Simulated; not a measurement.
# VMo: magnetic states

This session on VMo sets out to make a base run at the listed cell, then find which magnetic order is lowest, then follow the energy without spin against volume.

Method: DFT PBEsol, scalar-relativistic, plane waves, PAW.

### 1 Starting point

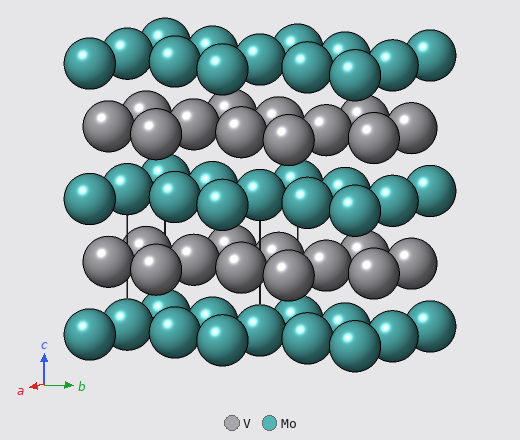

Start, viewed slightly off an axis; vanadium grey, molybdenum teal. 2×2×2 cells are drawn. Atoms on the faces are drawn again on the opposite ones. The cell drawn here is the conventional one.

Coordinates:

```
V Mo
1.0
     1.53728   -2.22403    0.00000
     1.53728    2.22403    0.00000
     0.00000    0.00000    4.22901
V Mo
1 1
Direct
  0.50000 0.50000 0.50000
  0.00000 0.00000 0.00000
```

The structure comes from the Materials Project (structure only); it is used as listed.

### 2 Probe: one point at the start

input.yaml

```yaml
crystal:
  lattice:
    - [1.53727779, -2.2240280561, 0.0]
    - [1.53727779, 2.2240280561, 0.0]
    - [0.0, 0.0, 4.2290126323]
  atoms:
    - { symbol: V, position: [0.5, 0.5, 0.5], spin: 2.0 }
    - { symbol: Mo, position: [0.0, 0.0, 0.0] }
basis:
  ecutwfc: 420
kpoints:
  mp_grid: { grid: [8, 8, 4] }
hamiltonian:
  xc: pbesol
scf:
  occupations: { method: gaussian, width: 0.1 }
output:
  forces: true
  stress: true
  eigenvalues: true
  populations: true
magnetization:
  spin_polarized: true
```

The run is started by

```sh
dft run input.yaml --threads 1 --pin off --max-ram 2560MiB --backend cpu --events-out ev --progress --plain --runs-dir out
```

The program printed, cut to the lines that bear on the results:

```text
Warning: RAYON_NUM_THREADS=1 ignored (pool sized by the plan → 1); use --threads N
[...]
Pseudopotentials: kind: paw
Pseudopotential: V, paw, valence charge 13, recommended cutoff 420 eV (normal), V.paw
Pseudopotential: Mo, paw, valence charge 14, recommended cutoff 420 eV (normal), Mo.paw
Functional definition: PBEsol
[...]
Crystal: 2 atoms, lattice volume = 28.918 Å³
Basis set: ecut = 420 eV, 585 PW (Γ), exchange–correlation on 40×40×60 points (8 copies of the dense FFT grid, shifted against one another)
Bands: 19, of which v1, the nominal top of the filled ones, is band 14 counted from 1 (13 counted from 0)
Symmetry: 8 space group operations
Space group: Cmmm (ITA 65), of the structure as read, at distance tolerance 3.1e-5 Å
Magnetic group: BNS 65.481 (UNI 579), of the structure as read, at distance tolerance 3.1e-5 Å
k-points: 63 of 256
[...]
Starting moments: Σ|m| = 2 μB on 1 of 2 sites
[...]
SCF iter   1: F=—  HF=-7784.674894 eV  |F-HF|=—  |Δ(HF+E_count)|=         —  Δρ=1.20e-1 (↑1.20e-1 ↓8.61e-2)  dr2=4.25e0  dr2_m=2.09e0  M=0.205 μB ∫|m|=0.292 μB  β_m=0.30  ethr=3.10e-3  ⟨swp⟩=4.3  Hψ=9299  notcnv=0
[...]
SCF iter  12: F=-7782.932983 eV  HF=-7782.932983 eV  |F-HF|=1.27e-9  |Δ(HF+E_count)|=  1.67e-10  Δρ=9.38e-7 (↑9.38e-7 ↓7.55e-7)  dr2=1.34e-9  dr2_m=1.07e-11  M=-0.000 μB ∫|m|=0.000 μB  ethr=1.00e-12  ⟨swp⟩=5.2  Hψ=8576  notcnv=0
[...]
WARN: the starting moments were not kept: the SCF closed with an absolute magnetisation of 3.9e-6 μB, where they sum to 2 μB in size (1 site). That is at most 0.1 of that sum. Measured as dr2_m measures the in/out step, that magnetisation stands 3.2e-12 eV from none, at or under the [...]
SCF converged after 12 iterations
Magnetization: -0.0000 μB (13.5000 up, 13.5000 down)
Absolute magnetization: 0.0000 μB (∫|ρ↑−ρ↓|, with the PAW one-centre terms)
Spin contamination: 0.0000 ħ² per cell (⟨S²⟩ above its minimum at these occupations)
Per-site moments (μB) at R_I (Å): [(5.302217658646167e-7, 1.0783826142597157), (-2.0144735622547396e-6, 1.0783826142597157)]
Free energy (F): -7782.932983 eV
[...]
E sigma→0 (E₀):  -7782.929100 eV
Entropy (-TS):   -0.007767 eV (-3.883 meV/atom)
Fermi energy:    18.838177 eV
[...]
--- Forces (eV/Å), atoms counted from 1 ---
  atom   1  V     -0.00000000     0.00000000     0.00000000
  atom   2  Mo    -0.00000000     0.00000000     0.00000000
[...]
--- Stress (GPa, compression-positive) ---
       -6.440408       0.000000       0.000000
        0.000000      -6.350218       0.000000
        0.000000       0.000000      -3.683880
  P = ⅓ Tr σ = -5.4915 GPa (-54.915 kbar)
--- Band table (eV; the first three rows and the last of 126) ---
  k-point 0 ↑: bands = ["-44.7795", "-41.6584", "-18.8543", "-18.5430", "-18.3990", "-15.6216", "-15.2617", "-15.0676", "12.0181", "14.4841", "16.4594", "18.2281", "18.5193", "18.9939", "20.8025", "20.8745", "21.0921", "21.1646", "21.5321"]
[...]
--- Löwdin populations: 2 sites ---
  site symbol       q [e]    m [muB]
     0      V     12.6621     0.0000
     1     Mo     14.1433    -0.0000
  spilling = 0.007208 (of n_electrons = 27.000000)
```

Wall time 4.3 s (1 thread of Intel Xeon 6975P-C (Granite Rapids), shared host); peak memory 0.4 GiB.

By site:

| atom | Löwdin electrons |
| --- | --- |
| V1 | 12.66 |
| Mo2 | 14.14 |

The Löwdin counts miss 0.19 of the 27 electrons, which the atomic orbitals do not span, so they are no charges.

From the probe: pressure -5.5 GPa, largest force 0.00 eV/Å, gap on this mesh none (metal). The gap decides the next run's mesh: 16×16×10 points.

### 3 The base run

input.yaml

```yaml
crystal:
  lattice:
    - [1.53727779, -2.2240280561, 0.0]
    - [1.53727779, 2.2240280561, 0.0]
    - [0.0, 0.0, 4.2290126323]
  atoms:
    - { symbol: V, position: [0.5, 0.5, 0.5] }
    - { symbol: Mo, position: [0.0, 0.0, 0.0] }
basis:
  ecutwfc: 420
kpoints:
  mp_grid: { grid: [16, 16, 10] }
hamiltonian:
  xc: pbesol
scf:
  occupations: { method: gaussian, width: 0.1 }
output:
  forces: true
  stress: true
  eigenvalues: true
  populations: true
  write_density: true
  write_potential: true
  elf: true
  volumetric_format: npy
```

The run is started by

```sh
dft run input.yaml --threads 1 --pin off --max-ram 2560MiB --backend cpu --events-out ev --progress --plain --runs-dir out
```

The program printed, cut to the lines that bear on the results:

```text
Warning: RAYON_NUM_THREADS=1 ignored (pool sized by the plan → 1); use --threads N
[...]
[... 4 set-up lines as earlier in the session ...]
[...]
Crystal: 2 atoms, lattice volume = 28.918 Å³
Basis set: ecut = 420 eV, 585 PW (Γ), exchange–correlation on 40×40×60 points (8 copies of the dense FFT grid, shifted against one another)
Bands: 18, of which v1, the nominal top of the filled ones, is band 14 counted from 1 (13 counted from 0)
[... 2 set-up lines as earlier in the session ...]
k-points: 438 of 2560
[...]
SCF iter   1: F=—  HF=-7782.952527 eV  |F-HF|=—  |Δ(HF+E_count)|=         —  Δρ=7.21e-3  dr2=8.19e-3  ethr=1.77e-3  ⟨swp⟩=4.2  Hψ=31718  notcnv=0
[...]
SCF converged after 6 iterations
Free energy (F): -7782.951230 eV
[...]
E sigma→0 (E₀):  -7782.947667 eV
Entropy (-TS):   -0.007125 eV (-3.563 meV/atom)
Fermi energy:    18.763181 eV
[...]
--- Forces (eV/Å), atoms counted from 1 ---
  atom   1  V      0.00000000     0.00000000     0.00000000
  atom   2  Mo     0.00000000     0.00000000     0.00000000
[...]
--- Stress (GPa, compression-positive) ---
       -5.579253       0.000000       0.000000
        0.000000      -6.275159       0.000000
        0.000000       0.000000      -5.195699
  P = ⅓ Tr σ = -5.6834 GPa (-56.834 kbar)
--- Band table (eV; the first three rows and the last of 438) ---
  k-point 0: bands = ["-44.7937", "-41.6550", "-18.8781", "-18.5568", "-18.4023", "-15.6384", "-15.2490", "-15.0545", "12.0183", "14.4831", "16.4737", "18.2127", "18.5158", "18.9966", "20.7999", "20.8624", "21.0845", "21.1692"]
[...]
--- Löwdin populations: 2 sites ---
  site symbol       q [e]
     0      V     12.6599
     1     Mo     14.1460
  spilling = 0.007191 (of n_electrons = 27.000000)
```

It took 8.3 s on 1 thread of Intel Xeon 6975P-C (Granite Rapids), shared host; peak memory 0.48 GiB.

Site by site:

```csv
atom,Löwdin electrons
V1,12.66
Mo2,14.15
```

The Löwdin counts miss 0.19 of the 27 electrons, which the atomic orbitals do not span, so they are no charges.

The maps below are laid out on this run's own conventional cell (a, b, c = 3.075, 4.448, 4.229 Å).

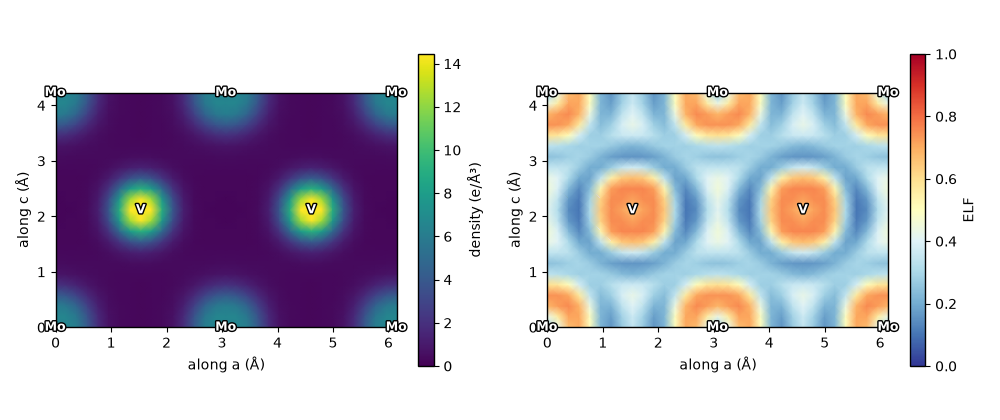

Density (left) and ELF (right) in a lattice plane of the grid's cell (edges 3.07 and 4.23 Å, at 0.000 of the third edge), which holds V and Mo. Only atoms in the plane are labelled; the density scale stops at 14.45 e/Å³. Both are smooth fields of the valence electrons: close to the nuclei they are not physical.

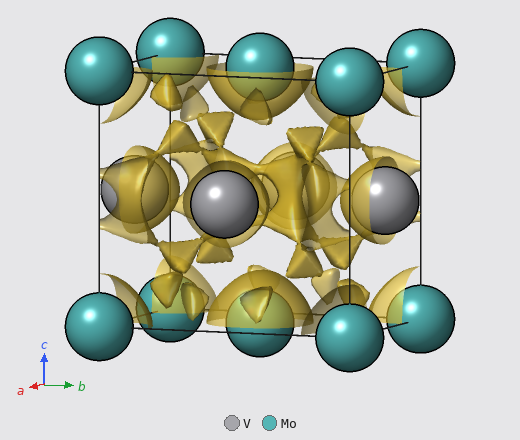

Surface of ELF = 0.45, drawn in one cell.

Maxima of ELF outside the ion cores: 0.51 between the atoms, 1.7 Å from V.

Result: -3891.4738 eV/atom at zero smearing, pressure -5.68 GPa and no gap on the mesh.

### 4 Start: large parallel starting moments

input.yaml

```yaml
crystal:
  lattice:
    - [1.53727779, -2.2240280561, 0.0]
    - [1.53727779, 2.2240280561, 0.0]
    - [0.0, 0.0, 4.2290126323]
  atoms:
    - { symbol: V, position: [0.5, 0.5, 0.5], spin: 3.5 }
    - { symbol: Mo, position: [0.0, 0.0, 0.0] }
basis:
  ecutwfc: 420
kpoints:
  mp_grid: { grid: [16, 16, 10] }
hamiltonian:
  xc: pbesol
scf:
  occupations: { method: gaussian, width: 0.1 }
  lower_state_search: "off"
output:
  forces: true
  stress: true
  eigenvalues: true
  populations: true
magnetization:
  spin_polarized: true
```

The run is started by

```sh
dft run input.yaml --threads 1 --pin off --max-ram 2560MiB --backend cpu --events-out ev --progress --plain --runs-dir out
```

The program printed, cut to the lines that bear on the results:

```text
Warning: RAYON_NUM_THREADS=1 ignored (pool sized by the plan → 1); use --threads N
[...]
[... 4 set-up lines as earlier in the session ...]
[...]
Crystal: 2 atoms, lattice volume = 28.918 Å³
Basis set: ecut = 420 eV, 585 PW (Γ), exchange–correlation on 40×40×60 points (8 copies of the dense FFT grid, shifted against one another)
Bands: 20, of which v1, the nominal top of the filled ones, is band 14 counted from 1 (13 counted from 0)
[... 2 set-up lines as earlier in the session ...]
Magnetic group: BNS 65.481 (UNI 579), of the structure as read, at distance tolerance 3.1e-5 Å
k-points: 438 of 2560
[...]
Starting moments: Σ|m| = 3.5 μB on 1 of 2 sites
[...]
WARN: the starting moments were not kept: the SCF closed with an absolute magnetisation of 2.3e-6 μB, where they sum to 3.5 μB in size (1 site). That is at most 0.1 of that sum. Measured as dr2_m measures the in/out step, that magnetisation stands 2.3e-12 eV from none, at or under the [...]
SCF converged after 19 iterations
Magnetization: 0.0000 μB (13.5000 up, 13.5000 down)
Absolute magnetization: 0.0000 μB (∫|ρ↑−ρ↓|, with the PAW one-centre terms)
Spin contamination: 0.0000 ħ² per cell (⟨S²⟩ above its minimum at these occupations)
Per-site moments (μB) at R_I (Å): [(1.24811163209974e-6, 1.0783826142597157), (-3.059495880455755e-8, 1.0783826142597157)]
Free energy (F): -7782.951230 eV
[...]
E sigma→0 (E₀):  -7782.947667 eV
Entropy (-TS):   -0.007125 eV (-3.563 meV/atom)
Fermi energy:    18.763191 eV
[...]
--- Forces (eV/Å), atoms counted from 1 ---
  atom   1  V      0.00000000     0.00000000     0.00000000
  atom   2  Mo     0.00000000     0.00000000     0.00000000
[...]
--- Stress (GPa, compression-positive) ---
       -5.579154       0.000000       0.000000
        0.000000      -6.274925       0.000000
        0.000000       0.000000      -5.195762
  P = ⅓ Tr σ = -5.6833 GPa (-56.833 kbar)
--- Band table (eV; the first three rows and the last of 876) ---
[... band rows left out ...]
[...]
--- Löwdin populations: 2 sites ---
  site symbol       q [e]    m [muB]
     0      V     12.6599     0.0000
     1     Mo     14.1460    -0.0000
  spilling = 0.007191 (of n_electrons = 27.000000)
```

Run time: 31 s. Hardware: 1 thread of Intel Xeon 6975P-C (Granite Rapids), shared host; peak memory 0.64 GiB.

This run gives -3891.4738 eV/atom at zero smearing, pressure -5.68 GPa and no gap on the mesh. The moments have vanished. The log warns that the starting moments were lost.

### 5 Magnetic start: antiferromagnetic, doubled cell, propagation vector (0, 0, 1/2)

input.yaml

```yaml
crystal:
  lattice:
    - [1.53727779, -2.2240280561, 0.0]
    - [1.53727779, 2.2240280561, 0.0]
    - [0.0, 0.0, 8.4580252646]
  atoms:
    - { symbol: V, position: [0.5, 0.5, 0.25], spin: 2.0 }
    - { symbol: Mo, position: [0.0, 0.0, 0.0] }
    - { symbol: V, position: [0.5, 0.5, 0.75], spin: -2.0 }
    - { symbol: Mo, position: [0.0, 0.0, 0.5] }
basis:
  ecutwfc: 420
kpoints:
  mp_grid: { grid: [16, 16, 5] }
hamiltonian:
  xc: pbesol
scf:
  occupations: { method: gaussian, width: 0.1 }
  lower_state_search: "off"
output:
  forces: true
  stress: true
  eigenvalues: true
  populations: true
  write_density: true
  write_potential: true
  elf: true
  volumetric_format: npy
magnetization:
  spin_polarized: true
```

The run is started by

```sh
dft run input.yaml --threads 1 --pin off --max-ram 2560MiB --backend cpu --events-out ev --progress --plain --runs-dir out
```

The program printed, cut to the lines that bear on the results:

```text
Warning: RAYON_NUM_THREADS=1 ignored (pool sized by the plan → 1); use --threads N
[...]
[... 4 set-up lines as earlier in the session ...]
[...]
Crystal: 4 atoms, lattice volume = 57.835 Å³
Basis set: ecut = 420 eV, 1151 PW (Γ), exchange–correlation on 40×40×120 points (8 copies of the dense FFT grid, shifted against one another)
Bands: 35, of which v1, the nominal top of the filled ones, is band 27 counted from 1 (26 counted from 0)
[... 1 set-up line as earlier in the session ...]
Space group: Cmmm (ITA 65), of the structure as read, at distance tolerance 3.9e-5 Å
Magnetic group: BNS 65.488 (UNI 586), of the structure as read, at distance tolerance 3.9e-5 Å
k-points: 219 of 1280
[...]
Starting moments: Σ|m| = 4 μB on 2 of 4 sites
Starting magnetic order: antiferromagnet; a translation exchanges its spin sublattices: spin-degenerate at every k-point
[...]
WARN: the starting moments were not kept: the SCF closed with an absolute magnetisation of 3.2e-6 μB, where they sum to 4 μB in size (2 sites). That is at most 0.1 of that sum. Measured as dr2_m measures the in/out step, that magnetisation stands 2.3e-12 eV from none, at or under the [...]
Per-site moments (μB) at R_I (Å): [(-9.108943725092308e-7, 1.0783826142597157), (1.0752267702817121e-17, 1.0783826142597157), (9.108943725092308e-7, 1.0783826142597157), (-1.0752284446658677e-17, 1.0783826142597157)]
Free energy (F): -15565.902460 eV
[...]
E sigma→0 (E₀):  -15565.895335 eV
Entropy (-TS):   -0.014250 eV (-3.563 meV/atom)
Fermi energy:    18.763193 eV
[...]
--- Forces (eV/Å), atoms counted from 1 ---
  atom   1  V     -0.00000000     0.00000000     0.00000000
  atom   2  Mo     0.00000000    -0.00000000    -0.00000000
  atom   3  V      0.00000000     0.00000000     0.00000000
  atom   4  Mo     0.00000000     0.00000000     0.00000000
[...]
--- Stress (GPa, compression-positive) ---
       -5.579159       0.000000       0.000000
        0.000000      -6.274940       0.000000
        0.000000       0.000000      -5.195707
  P = ⅓ Tr σ = -5.6833 GPa (-56.833 kbar)
--- Band table (eV; the first three rows and the last of 438) ---
[...]
--- Löwdin populations: 4 sites ---
  site symbol       q [e]    m [muB]
     0      V     12.6598    -0.0000
     1     Mo     14.1460     0.0000
     2      V     12.6598     0.0000
     3     Mo     14.1460     0.0000
  spilling = 0.007191 (of n_electrons = 54.000000)
```

Run time: 34 s. Hardware: 1 thread of Intel Xeon 6975P-C (Granite Rapids), shared host; peak memory 0.76 GiB.

Site by site:

```csv
atom,Löwdin electrons
V1,12.66
Mo2,14.15
V3,12.66
Mo4,14.15
```

The Löwdin counts miss 0.39 of the 54 electrons, which the atomic orbitals do not span, so they are no charges.

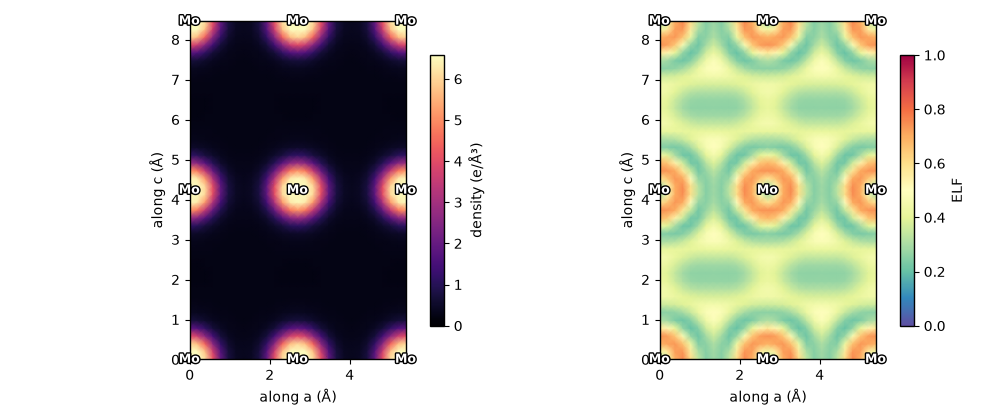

Density (left) and ELF (right) in a lattice plane of the grid's cell (edges 2.70 and 8.46 Å, at 0.000 of the third edge), which holds Mo. Only atoms in the plane are labelled. Both are smooth fields of the valence electrons: close to the nuclei they are not physical.

The highest ELF values outside the cores: 0.51 between the atoms, 1.6 Å from V.

Result: -3891.4738 eV/atom at zero smearing, pressure -5.68 GPa and no gap on the mesh. The moments have vanished. The log warns that the starting moments were lost.

### 6 The magnetic starts in order of energy

All runs keep the base geometry. A propagation vector, in units of the reciprocal vectors, doubles the cell. Energies are extrapolated to zero smearing. Site moments are spin moments in atom-centred spheres that scale with the neighbour distance.

| start | ends | energy above the lowest (meV/atom) | site moments (μB) | gap on the mesh (eV) | pressure (GPa) | CPU time |
| --- | --- | --- | --- | --- | --- | --- |
| no spin | non-magnetic (imposed) | 0.00 | none | metal | -5.7 | 7.8 s |
| large parallel starting moments | non-magnetic | 0.00 | none over 0.05 | metal | -5.7 | 31 s |
| antiferromagnetic, doubled cell, propagation vector (0, 0, 1/2) | non-magnetic | 0.00 | none over 0.05 | metal | -5.7 | 34 s |

### 7 V/V0 = 1.06, start: no spin polarisation

input.yaml

```yaml
crystal:
  lattice:
    - [1.5674281463, -2.2676475234, 0.0]
    - [1.5674281463, 2.2676475234, 0.0]
    - [0.0, 0.0, 4.3119555061]
  atoms:
    - { symbol: V, position: [0.5, 0.5, 0.5] }
    - { symbol: Mo, position: [0.0, 0.0, 0.0] }
basis:
  ecutwfc: 420
kpoints:
  mp_grid: { grid: [16, 16, 10] }
hamiltonian:
  xc: pbesol
scf:
  occupations: { method: gaussian, width: 0.1 }
  lower_state_search: "off"
output:
  forces: true
  stress: true
  eigenvalues: true
  write_density: true
  write_potential: true
  elf: true
  volumetric_format: npy
```

The run is started by

```sh
dft run input.yaml --threads 1 --pin off --max-ram 2560MiB --backend cpu --events-out ev --progress --plain --runs-dir out
```

The program printed, cut to the lines that bear on the results:

```text
Warning: RAYON_NUM_THREADS=1 ignored (pool sized by the plan → 1); use --threads N
[...]
[... 4 set-up lines as earlier in the session ...]
[...]
Crystal: 2 atoms, lattice volume = 30.653 Å³
Basis set: ecut = 420 eV, 613 PW (Γ), exchange–correlation on 40×40×60 points (8 copies of the dense FFT grid, shifted against one another)
Bands: 18, of which v1, the nominal top of the filled ones, is band 14 counted from 1 (13 counted from 0)
[... 2 set-up lines as earlier in the session ...]
k-points: 438 of 2560
[...]
SCF iter   1: F=—  HF=-7782.827126 eV  |F-HF|=—  |Δ(HF+E_count)|=         —  Δρ=6.65e-3  dr2=8.48e-3  ethr=1.77e-3  ⟨swp⟩=4.1  Hψ=31629  notcnv=0
[...]
SCF iter   6: F=-7782.825754 eV  HF=-7782.825754 eV  |F-HF|=2.26e-9  |Δ(HF+E_count)|=   6.29e-8  Δρ=5.54e-6  dr2=5.68e-9  ethr=3.70e-10  ⟨swp⟩=8.5  Hψ=48500  notcnv=0
[...]
SCF converged after 6 iterations
Free energy (F): -7782.825754 eV
[...]
E sigma→0 (E₀):  -7782.821624 eV
Entropy (-TS):   -0.008259 eV (-4.129 meV/atom)
Fermi energy:    17.504950 eV
[...]
--- Forces (eV/Å), atoms counted from 1 ---
  atom   1  V     -0.00000000    -0.00000000     0.00000000
  atom   2  Mo     0.00000000     0.00000000     0.00000000
[...]
--- Stress (GPa, compression-positive) ---
      -16.995764       0.000000       0.000000
        0.000000     -17.204529      -0.000000
        0.000000      -0.000000     -16.501668
  P = ⅓ Tr σ = -16.9007 GPa (-169.007 kbar)
--- Band table (eV; the first three rows and the last of 438) ---
  k-point 0: bands = ["-46.1296", "-42.9479", "-20.1543", "-19.9165", "-19.7911", "-16.9458", "-16.6116", "-16.4482", "10.9265", "13.5193", "15.4224", "17.0235", "17.3079", "17.7496", "19.4077", "19.4822", "19.6054", "19.7668"]
[...]
```

Wall time 7.3 s (1 thread of Intel Xeon 6975P-C (Granite Rapids), shared host); peak memory 0.5 GiB.

The maps below are laid out on this run's own conventional cell (a, b, c = 3.135, 4.535, 4.312 Å).

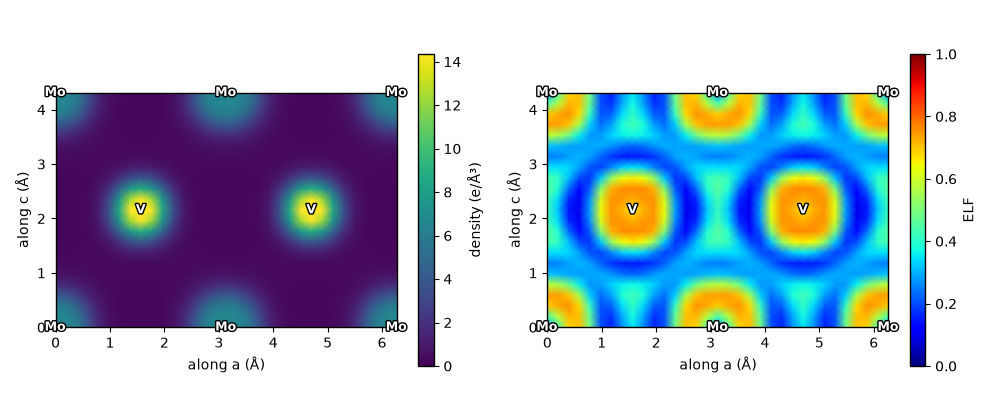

Density (left) and ELF (right) in a lattice plane of the grid's cell (edges 3.13 and 4.31 Å, at 0.000 of the third edge), which holds V and Mo. Only atoms in the plane are labelled; the density scale stops at 14.35 e/Å³. Both are smooth fields of the valence electrons: close to the nuclei they are not physical.

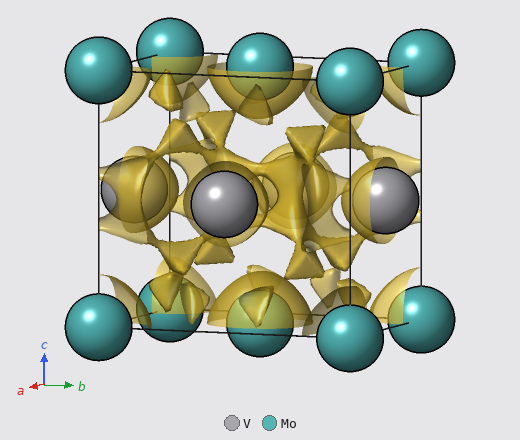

Surface of ELF = 0.45, drawn in one cell.

Outside the cores ELF peaks at 0.51 between the atoms, 1.7 Å from V.

Read-out: -3891.4108 eV/atom at zero smearing, pressure -16.90 GPa and no gap on the mesh.

(Part 1 of 2 ends here.)
